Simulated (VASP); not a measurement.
# A VASP study of SnTe (r2SCAN): structure first, properties next, part 2 of 3

Aim: relax SnTe, then compute properties on the relaxed cell. Left out of this account: 1 further run (core levels: core levels are not valid at this level). The start is a cell from a database of measured crystal structures.

VASP 6.6.1, plane waves and PAW; the level of theory is named at each step.

So far, gap on the k-mesh (eV): step 2 (full relaxation (r2SCAN)) 0.140; step 3 (second relaxation) 0.142. The relaxed cell has a = 6.378 Å (conventional setting).

### Step 4. Single point with fields (r2SCAN)

Level of this step: r2SCAN; plane waves and PAW (Sn_d, Te) (VASP).

The relaxed cell gets a fresh self-consistent run, on a basis set for its own volume, to fix the density and to check the remaining stress.

File INCAR:

```
SYSTEM = SnTe
PREC = Accurate
ENCUT = 400
EDIFF = 1E-06
NELM = 100
ISMEAR = 0
SIGMA = 0.05
LREAL = .FALSE.
ALGO = Normal
METAGGA = R2SCAN
LASPH = .TRUE.
NBANDS = 16
LORBIT = 11
LWAVE = .FALSE.
LCHARG = .TRUE.
ISIF = 2
LELF = .TRUE.
LVHAR = .TRUE.
```

File POSCAR:

```
SnTe
1.0
    0.0000000000      3.1889531428      3.1889531428
    3.1889531428      0.0000000000      3.1889531428
    3.1889531428      3.1889531428      0.0000000000
Sn Te
1 1
Direct
    0.0000000000      0.0000000000      0.0000000000
    0.5000000000      0.5000000000      0.5000000000
```

File KPOINTS:

```
Automatic mesh
0
Gamma
6 6 6
0 0 0
```

Potentials, in the order of the species: Sn_d and Te (PBE family, release 64).

On the command line:

```console
> mpirun -np 2 vasp_std
```

Output:

```text
[banner, memory and clock lines left out]
running    2 mpi-ranks, on    1 nodes
 distrk:  each k-point on    2 cores,    1 groups
 distr:  one band on    1 cores,    2 groups

 POSCAR found type information on POSCAR SnTe
 POSCAR found :  2 types and       2 ions
 [... a notice as in an earlier step ...]

 LDA part: xc-table for (None), standard interpolation
 POSCAR, INCAR and KPOINTS ok, starting setup
 FFT: planning ... GRIDC
 FFT: planning ... GRID_SOFT
 FFT: planning ... GRID
 WAVECAR not read
 entering main loop
       N       E                     dE             d eps       ncg     rms          rms(c)
DAV:   1     0.739024015525E+02    0.73902E+02   -0.86938E+03   528   0.125E+03
DAV:   2    -0.434864722323E+02   -0.11739E+03   -0.11447E+03   576   0.335E+02
DAV:   3    -0.535175473768E+02   -0.10031E+02   -0.99260E+01   632   0.875E+01
DAV:   4    -0.537859387051E+02   -0.26839E+00   -0.26836E+00   624   0.158E+01
DAV:   5    -0.537981302139E+02   -0.12192E-01   -0.12191E-01   784   0.308E+00    0.451E+00
DAV:   6    -0.506784972602E+02    0.31196E+01   -0.72102E-01   656   0.123E+01    0.315E+00
DAV:   7    -0.506780400183E+02    0.45724E-03   -0.10349E-01   624   0.225E+00    0.101E+00
DAV:   8    -0.506814228402E+02   -0.33828E-02   -0.74068E-03   616   0.680E-01    0.490E-01
DAV:   9    -0.506818536725E+02   -0.43083E-03   -0.13742E-03   608   0.195E-01    0.166E-01
DAV:  10    -0.506819477935E+02   -0.94121E-04   -0.14039E-04   696   0.107E-01    0.564E-02
DAV:  11    -0.506819730134E+02   -0.25220E-04   -0.54646E-05   672   0.644E-02    0.301E-02
DAV:  12    -0.506819725196E+02    0.49389E-06   -0.53131E-06   632   0.346E-02
   1 F= -.50681973E+02 E0= -.50681903E+02  d E =-.138702E-03
```

Elapsed: 14 s, on 2 MPI ranks of AMD EPYC 9R45, shared host; peak memory 0.25 GiB; 28 s of CPU time.

Parts of OUTCAR (step 4):

```text
  LATTYP: Found a face centered cubic cell.
 ALAT       =     6.3779062856

The static configuration has the point symmetry O_h .

 Found     16 irreducible k-points:

   NELECT =      20.0000    total number of electrons

 E-fermi :   6.6331

 k-point     1 :       0.0000    0.0000    0.0000
  band No.  band energies     occupation
    ...
      6      -6.6546      2.00000
      7       1.6788      2.00000
      8       4.1854      2.00000
      9       4.1854      2.00000
     10       4.1854      2.00000
     11       9.9248      0.00000
     12       9.9249      0.00000
     13       9.9249      0.00000
     14      11.6025      0.00000
     15      11.6025      0.00000
    ...

 k-point     2 :       0.1667    0.0000    0.0000
  band No.  band energies     occupation
    ...
      6      -6.4230      2.00000
      7       0.5172      2.00000
      8       4.2362      2.00000
      9       4.2362      2.00000
     10       5.0031      2.00000
     11       8.8649      0.00000
     12       8.8650      0.00000
     13       8.9679      0.00000
     14      11.6104      0.00000
     15      12.1627      0.00000
    ...

  Total        0.0158527      0.0158527      0.0158527     -0.0000000     -0.0000000      0.0000000
  in kB        0.3915979      0.3915979      0.3915979     -0.0000000     -0.0000000      0.0000000
  external PRESSURE =       0.3915979 kB  Pullay stress =       0.0000000 kB

  energy-cutoff  :      400.00
  volume of cell :       64.86
      direct lattice vectors                 reciprocal lattice vectors
     0.000000000  3.188953143  3.188953143    -0.156791266  0.156791266  0.156791266
     3.188953143  0.000000000  3.188953143     0.156791266 -0.156791266  0.156791266
     3.188953143  3.188953143  0.000000000     0.156791266  0.156791266 -0.156791266

 POSITION                                       TOTAL-FORCE (eV/Angst)
 -----------------------------------------------------------------------------------
      0.00000      0.00000      0.00000         0.000000     -0.000000     -0.000000
      3.18895      3.18895      3.18895        -0.000000      0.000000      0.000000
 -----------------------------------------------------------------------------------
    total drift:                               -0.000000      0.000000      0.000000

  FREE ENERGIE OF THE ION-ELECTRON SYSTEM (eV)
  ---------------------------------------------------
  free  energy   TOTEN  =       -50.6819725196 eV

  energy  without entropy=      -50.6818338173  energy(sigma->0) =      -50.68190317

 total charge
# of ion       s       p       d       tot
------------------------------------------
    1        1.351   0.724   9.978  12.053
    2        1.383   2.004   0.027   3.414
--------------------------------------------------
tot          2.735   2.727  10.004  15.467

[... 6 parts as in an earlier step ...]

[... 5 further parts left out ...]
```

This step gave:

```yaml
scf_cycles: 12
pressure: 0.03916 GPa
gap_on_the_k_mesh: 0.1421 eV
least_direct_gap_on_the_k_mesh: 0.1421 eV
```

Valence electrons inside each PAW sphere by angular momentum. Sphere charges, by row:

| atom | s (e) | p (e) | d (e) | tot (e) |
| --- | --- | --- | --- | --- |
| Sn1 | 1.351 | 0.724 | 9.978 | 12.05 |
| Te2 | 1.383 | 2.004 | 0.027 | 3.414 |

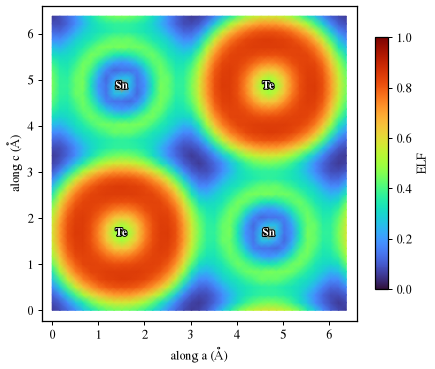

ELF in the ac plane of the conventional cell at fractional y = 0.000, with atoms of Sn and Te within 0.2 Å of it. It is the smooth field of the valence electrons, not physical close to the nuclei. The map starts off the cell's origin, so that atoms lie inside it.

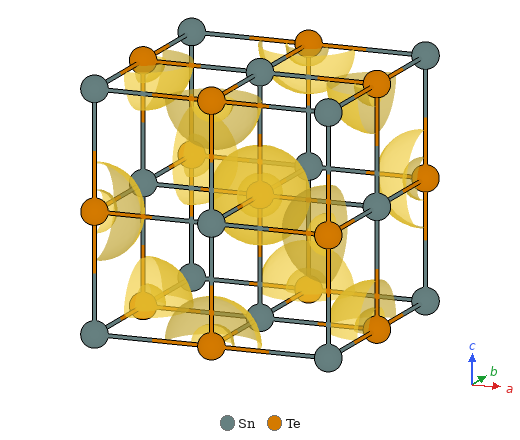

Surface of ELF = 0.77.

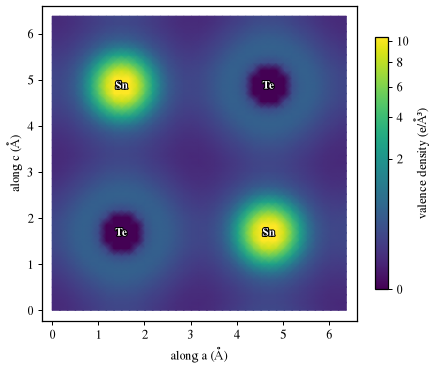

Valence density in the ac plane of the conventional cell at fractional y = 0.000, with atoms of Sn and Te within 0.2 Å of it. It is the smooth field of the valence electrons, not physical close to the nuclei. The map starts off the cell's origin, so that atoms lie inside it. The colour scale is stretched toward low values.

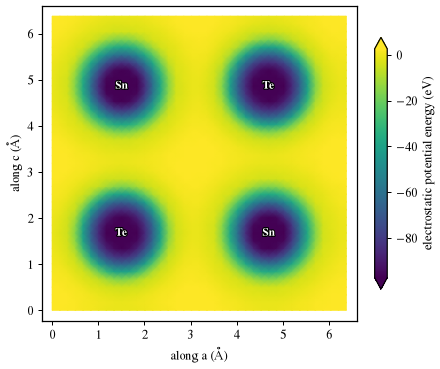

Electrostatic potential energy in the ac plane of the conventional cell at fractional y = 0.000, with atoms of Sn and Te within 0.2 Å of it. With pseudopotentials it is smooth inside the atoms' cores, unlike the true potential. The map starts off the cell's origin, so that atoms lie inside it.

In this run the pressure is 0.04 GPa, small enough to go on.

### Step 5. Band structure (r2SCAN)

Levels along the symmetry lines show where the bands peak and cross; KPOINTS_OPT computes them in the converged potential.

File INCAR:

```
SYSTEM = SnTe
PREC = Accurate
ENCUT = 400
EDIFF = 1E-06
NELM = 100
ISMEAR = 0
SIGMA = 0.05
LREAL = .FALSE.
ALGO = Normal
METAGGA = R2SCAN
LASPH = .TRUE.
NBANDS = 22
LORBIT = 11
LWAVE = .FALSE.
LCHARG = .FALSE.
KPAR = 2
```

POSCAR is that of step 4.

KPOINTS is that of step 4.

File KPOINTS_OPT:

```
Line mode
16
Line-mode
Reciprocal
  0.00000000   0.00000000   0.00000000 GAMMA
  0.50000000   0.00000000   0.50000000 X

  0.50000000   0.00000000   0.50000000 X
  0.50000000   0.25000000   0.75000000 W

  0.50000000   0.25000000   0.75000000 W
  0.37500000   0.37500000   0.75000000 K

  0.37500000   0.37500000   0.75000000 K
  0.00000000   0.00000000   0.00000000 GAMMA

  0.00000000   0.00000000   0.00000000 GAMMA
  0.50000000   0.50000000   0.50000000 L

  0.50000000   0.50000000   0.50000000 L
  0.62500000   0.25000000   0.62500000 U

  0.62500000   0.25000000   0.62500000 U
  0.50000000   0.25000000   0.75000000 W

  0.50000000   0.25000000   0.75000000 W
  0.50000000   0.50000000   0.50000000 L

  0.50000000   0.50000000   0.50000000 L
  0.37500000   0.37500000   0.75000000 K

  0.62500000   0.25000000   0.62500000 U
  0.50000000   0.00000000   0.50000000 X
```

On the command line:

```console
> mpirun -np 2 vasp_std
```

Output:

```text
[... set-up lines as in an earlier step ...]
 entering main loop
       N       E                     dE             d eps       ncg     rms          rms(c)
DAV:   1     0.896478623279E+02    0.89648E+02   -0.80748E+03   766   0.916E+02
DAV:   2    -0.390273478897E+02   -0.12868E+03   -0.12365E+03   750   0.293E+02
DAV:   3    -0.533402556286E+02   -0.14313E+02   -0.14211E+02   832   0.775E+01
DAV:   4    -0.537836554834E+02   -0.44340E+00   -0.44322E+00   850   0.143E+01
DAV:   5    -0.537981969887E+02   -0.14542E-01   -0.14541E-01   974   0.261E+00    0.446E+00
DAV:   6    -0.506784441483E+02    0.31198E+01   -0.63379E-01   920   0.896E+00    0.309E+00
DAV:   7    -0.506778926534E+02    0.55149E-03   -0.83136E-02   788   0.165E+00    0.100E+00
DAV:   8    -0.506814861191E+02   -0.35935E-02   -0.77675E-03   886   0.508E-01    0.507E-01
DAV:   9    -0.506818844283E+02   -0.39831E-03   -0.11150E-03   800   0.144E-01    0.167E-01
DAV:  10    -0.506819432877E+02   -0.58859E-04   -0.13668E-04   986   0.886E-02    0.604E-02
DAV:  11    -0.506819727588E+02   -0.29471E-04   -0.52300E-05   818   0.471E-02    0.297E-02
DAV:  12    -0.506819725002E+02    0.25861E-06   -0.55147E-06   892   0.272E-02
   1 F= -.50681973E+02 E0= -.50681903E+02  d E =-.138832E-03
 Start KPOINTS_OPT (optional k-point list driver)
k-point batch [1-16\160]
       N       E                     dE             ncg
DAV:   1     0.116165788382E+02   -0.49161E+04      740
DAV:   2    -0.218730897046E+04   -0.21989E+04      788
DAV:   3    -0.243194779359E+04   -0.24464E+03      826
DAV:   4    -0.243945816146E+04   -0.75104E+01      872
DAV:   5    -0.243972202751E+04   -0.26387E+00      978
DAV:   6    -0.243972812948E+04   -0.61020E-02      940
DAV:   7    -0.243972825950E+04   -0.13002E-03      992
DAV:   8    -0.243972826090E+04   -0.13992E-05      692
DAV:   9    -0.243972826099E+04   -0.90239E-07      614
[...]
k-point batch [145-160\160]
       N       E                     dE             ncg
DAV:   1    -0.218733450072E+03   -0.90967E+04      750
DAV:   2    -0.231472545595E+04   -0.20960E+04      742
DAV:   3    -0.254263633380E+04   -0.22791E+03      864
DAV:   4    -0.254954036731E+04   -0.69040E+01      912
DAV:   5    -0.254978246040E+04   -0.24209E+00      888
DAV:   6    -0.254978966384E+04   -0.72034E-02     1032
DAV:   7    -0.254978984950E+04   -0.18567E-03      906
DAV:   8    -0.254978985070E+04   -0.11989E-05      824
DAV:   9    -0.254978985080E+04   -0.96713E-07      504
```

Wall time 1.7 min (2 MPI ranks); peak memory 0.3 GiB.

From OUTCAR (step 5):

```text
   k-points           NKPTS =     16   k-points in BZ     NKDIM =     16   number of bands    NBANDS=     22

   NELECT =      20.0000    total number of electrons

 E-fermi :   6.6332

 k-point     2 :       0.1667    0.0000    0.0000
  band No.  band energies     occupation
    ...
      6      -6.4230      2.00000
      7       0.5172      2.00000
      8       4.2361      2.00000
      9       4.2362      2.00000
     10       5.0031      2.00000
     11       8.8649      0.00000
     12       8.8650      0.00000
     13       8.9679      0.00000
     14      11.6104      0.00000
     15      12.1627      0.00000
    ...

  Total        0.0130157      0.0130157      0.0130157      0.0000000      0.0000000     -0.0000000
  in kB        0.3215158      0.3215158      0.3215158      0.0000000      0.0000000     -0.0000000
  external PRESSURE =       0.3215158 kB  Pullay stress =       0.0000000 kB

 POSITION                                       TOTAL-FORCE (eV/Angst)
 -----------------------------------------------------------------------------------
      0.00000      0.00000      0.00000         0.000000      0.000000      0.000000
      3.18895      3.18895      3.18895         0.000000      0.000000     -0.000000
 -----------------------------------------------------------------------------------
    total drift:                               -0.000000      0.000000      0.000000

  FREE ENERGIE OF THE ION-ELECTRON SYSTEM (eV)
  ---------------------------------------------------
  free  energy   TOTEN  =       -50.6819725002 eV

  energy  without entropy=      -50.6818336678  energy(sigma->0) =      -50.68190308

[... 10 parts as in an earlier step ...]

[... 6 further parts left out ...]
```

Spin-orbit coupling is off here; with elements this heavy it splits and shifts levels by tenths of an eV or more.

Numbers from this step:

* bands: 22
* pressure: 0.03215 GPa
* least gap on mesh and path: 0.1417 eV
* least direct gap on mesh and path: 0.1419 eV
* valence top at k: 0.5, 0.5, 0.5
* least direct gap at k: 0.5, 0.5, 0.5

Electronic bands along the path, in eV, zero at the valence-band top; v1 is the highest filled band, c1 the lowest empty one:

| point | v4 | v3 | v2 | v1 | c1 | c2 | c3 | c4 |
| --- | --- | --- | --- | --- | --- | --- | --- | --- |
| Γ | -4.88 | -2.38 | -2.38 | -2.38 | 3.36 | 3.36 | 3.36 | 5.04 |
| X | -6.74 | -5.71 | -3.93 | -3.93 | 2.46 | 4.94 | 4.94 | 6.44 |
| W | -7.64 | -4.98 | -4.98 | -1.02 | 0.85 | 4.81 | 4.81 | 6.18 |
| K | -7.69 | -5.32 | -3.43 | -2.85 | 2.98 | 3.17 | 4.41 | 5.63 |
| Γ | -4.88 | -2.38 | -2.38 | -2.38 | 3.36 | 3.36 | 3.36 | 5.04 |
| L | -8.60 | -2.02 | -2.02 | 0.00 | 0.14 | 0.34 | 0.34 | 8.13 |
| U | -7.69 | -5.32 | -3.43 | -2.85 | 2.98 | 3.17 | 4.41 | 5.63 |
| W | -7.64 | -4.98 | -4.98 | -1.02 | 0.85 | 4.81 | 4.81 | 6.18 |
| L | -8.60 | -2.02 | -2.02 | 0.00 | 0.14 | 0.34 | 0.34 | 8.13 |
| K | -7.69 | -5.32 | -3.43 | -2.85 | 2.98 | 3.17 | 4.41 | 5.63 |
| jump to U | -7.69 | -5.32 | -3.43 | -2.85 | 2.98 | 3.17 | 4.41 | 5.63 |
| X | -6.74 | -5.71 | -3.93 | -3.93 | 2.46 | 4.94 | 4.94 | 6.44 |

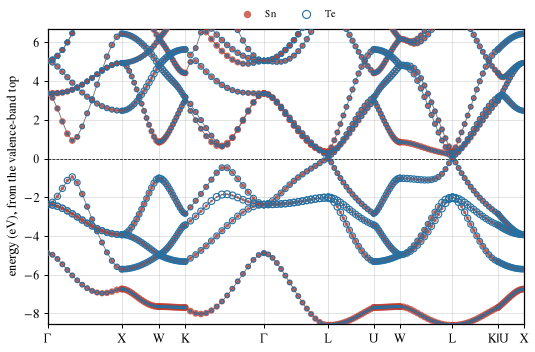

Electronic bands along the path; dots are coloured as in the legend, and their area grows with the weight.

The path finds the gap of the mesh within 0.02 eV, so the mesh comes close to both band edges.

### Step 6. Density of states (r2SCAN)

A density of states needs more k-points than a total energy; ISMEAR = -5 takes tetrahedra, and LORBIT projects the states on the PAW spheres. The mesh is finer than in the run before.

Edit INCAR of step 5 so:

```diff
@@ -5,3 +5,3 @@
 NELM = 100
-ISMEAR = 0
+ISMEAR = -5
 SIGMA = 0.05
@@ -16 +16,2 @@
 KPAR = 2
+NEDOS = 2001
```

POSCAR is that of step 5.

File KPOINTS:

```
Automatic mesh
0
Gamma
9 9 9
0 0 0
```

On the command line:

```console
> mpirun -np 2 vasp_std
```

Output:

```text
[... set-up lines as in an earlier step ...]
 entering main loop
       N       E                     dE             d eps       ncg     rms          rms(c)
DAV:   1     0.949120097356E+02    0.94912E+02   -0.78588E+03  1644   0.895E+02
DAV:   2    -0.386538800308E+02   -0.13357E+03   -0.12816E+03  1672   0.304E+02
DAV:   3    -0.533177000462E+02   -0.14664E+02   -0.14578E+02  1812   0.788E+01
DAV:   4    -0.537826513376E+02   -0.46495E+00   -0.46476E+00  1816   0.149E+01
DAV:   5    -0.537983139979E+02   -0.15663E-01   -0.15662E-01  2120   0.271E+00    0.426E+00
DAV:   6    -0.506834165694E+02    0.31149E+01   -0.60770E-01  2040   0.891E+00    0.308E+00
DAV:   7    -0.506836322466E+02   -0.21568E-03   -0.79830E-02  1744   0.160E+00    0.101E+00
DAV:   8    -0.506871427632E+02   -0.35105E-02   -0.73601E-03  1922   0.497E-01    0.499E-01
DAV:   9    -0.506876034855E+02   -0.46072E-03   -0.10252E-03  1786   0.148E-01    0.157E-01
DAV:  10    -0.506876481629E+02   -0.44677E-04   -0.12260E-04  2174   0.884E-02    0.585E-02
DAV:  11    -0.506876737021E+02   -0.25539E-04   -0.48392E-05  1850   0.476E-02    0.313E-02
DAV:  12    -0.506876734171E+02    0.28494E-06   -0.60396E-06  1930   0.282E-02
   1 F= -.50687673E+02 E0= -.50687673E+02  d E =0.000000E+00
```

Wall time 37 s (2 MPI ranks); peak memory 0.31 GiB.

From OUTCAR (step 6):

```text
   k-points           NKPTS =     35   k-points in BZ     NKDIM =     35   number of bands    NBANDS=     22

   NELECT =      20.0000    total number of electrons

 E-fermi :   6.3838

 k-point     1 :       0.0000    0.0000    0.0000
  band No.  band energies     occupation
    ...
      6      -6.6581      2.00000
      7       1.6796      2.00000
      8       4.1822      2.00000
      9       4.1822      2.00000
     10       4.1822      2.00000
     11       9.9255      0.00000
     12       9.9256      0.00000
     13       9.9256      0.00000
     14      11.6024      0.00000
     15      11.6024      0.00000
    ...

  Total       -0.0571782     -0.0571782     -0.0571782      0.0000000     -0.0000000      0.0000000
  in kB       -1.4124287     -1.4124287     -1.4124287      0.0000000     -0.0000000      0.0000000
  external PRESSURE =      -1.4124287 kB  Pullay stress =       0.0000000 kB

 POSITION                                       TOTAL-FORCE (eV/Angst)
 -----------------------------------------------------------------------------------
      0.00000      0.00000      0.00000         0.000000     -0.000000      0.000000
      3.18895      3.18895      3.18895        -0.000000      0.000000     -0.000000
 -----------------------------------------------------------------------------------
    total drift:                               -0.000000      0.000000      0.000000

  FREE ENERGIE OF THE ION-ELECTRON SYSTEM (eV)
  ---------------------------------------------------
  free  energy   TOTEN  =       -50.6876734171 eV

  energy  without entropy=      -50.6876734171  energy(sigma->0) =      -50.68767342

[... 6 parts as in an earlier step ...]

[... 10 further parts left out ...]
```

This step gave:

```
irreducible k-points           : 35
free energy (TOTEN)            : -50.6877 eV
Fermi energy                   : 6.384 eV
pressure                       : -0.1412 GPa
valence top at k               : 0.4444, 0, 0
conduction bottom at k         : 0.4444, 0, 0
least direct gap at k          : 0.4444, 0, 0
gap on the k-mesh              : 0.5622 eV
least direct gap on the k-mesh : 0.5622 eV
```

The density of states has structure finer than the step of the table below, so its rows give means over 1 eV, whole bins alone (the curve runs from -12.0 to 7.21 eV). Peaks (eV: height): total -11.5: 3.73, 1.2: 2.39, 3.7: 2.20, 5.9: 1.94; Te p -2.2: 0.710, -1.1: 0.553, 3.7: 0.442, 5.9: 0.214; Sn p -3.5: 0.258, 1.2: 0.924, 3.7: 0.553, 5.9: 0.354; Sn s -7.7: 0.932, -1.1: 0.246; Te s -11.5: 2.45.

States under -12.0 eV and over 7.2 eV are left out. The density of states by energy, zero at the valence-band top; means over each step; values in states/eV/cell:

| energy (eV) | total | Te p | Sn p | Sn s | Te s | Te d |
| --- | --- | --- | --- | --- | --- | --- |
| -11 | 0.305 | 9.7e-5 | 0.00326 | 0.00274 | 0.202 | 2.6e-5 |
| -10 | 0 | 0 | 0 | 0 | 0 | 0 |
| -9 | 0 | 0 | 0 | 0 | 0 | 0 |
| -8 | 0.990 | 0.0752 | 0.00433 | 0.486 | 0.0282 | 0.00204 |
| -7 | 0.842 | 0.0551 | 0.00603 | 0.409 | 0.0704 | 0.00231 |
| -6 | 0.144 | 0.00974 | 0.00156 | 0.0635 | 0.0261 | 4.5e-5 |
| -5 | 0.481 | 0.113 | 0.0685 | 0.0178 | 0.00567 | 7.9e-4 |
| -4 | 1.25 | 0.348 | 0.177 | 0.0176 | 0.00535 | 0.00281 |
| -3 | 1.71 | 0.551 | 0.211 | 0.0344 | 0.00985 | 0.00496 |
| -2 | 1.39 | 0.489 | 0.127 | 0.0705 | 0.00978 | 0.00549 |
| -1 | 1.13 | 0.344 | 0.0969 | 0.166 | 0.0155 | 0.00833 |
| 0 | 0.0562 | 0.0141 | 0.00554 | 0.0103 | 0.00136 | 4.5e-4 |
| 1 | 1.28 | 0.0882 | 0.481 | 0.0135 | 0.0515 | 0.0368 |
| 2 | 1.23 | 0.148 | 0.414 | 0.0246 | 0.0363 | 0.0344 |
| 3 | 1.48 | 0.224 | 0.365 | 0.0314 | 0.0209 | 0.0515 |
| 4 | 1.51 | 0.300 | 0.365 | 0.0251 | 0.0119 | 0.0533 |
| 5 | 1.38 | 0.202 | 0.309 | 0.00988 | 0.00789 | 0.0552 |
| 6 | 1.19 | 0.108 | 0.176 | 0.00263 | 0.00443 | 0.0749 |

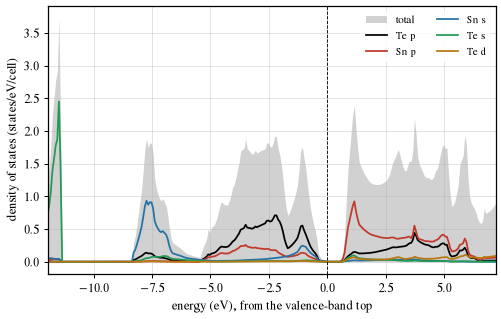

Density of states, plotted against energy.

The gap on this mesh is 0.56 eV, over the 0.14 eV of the band run, since this mesh misses a band edge. In the top eV of the valence band the largest shares in the PAW spheres are Te p 29 %, Sn s 16 % and Sn p 9 %; in the lowest eV of the conduction band, Sn p 38 % and Te p 7 %. The rest lies in smaller channels or between the spheres.

(Part 2 of 3 ends here.)

[Lines on the potential files, build, host, timing and source positions are cut from VASP's logs without a mark.]

[Logs are printed without paths, hosts, clocks, repeated set-up lines and the standing remarks that a program may print on its own settings, such as how far it seeks lower states.]

[Hosts, paths, dates, database ids (printed as entryN), source tags and the programs' standing remarks are cut or masked in the printed files.]

[A measured line is paired with the nearest computed mode of its activity, which favours agreement.]

[In band tables of VASP the shares of atoms and orbitals are scaled to a sum of 1 inside the atoms' spheres.]
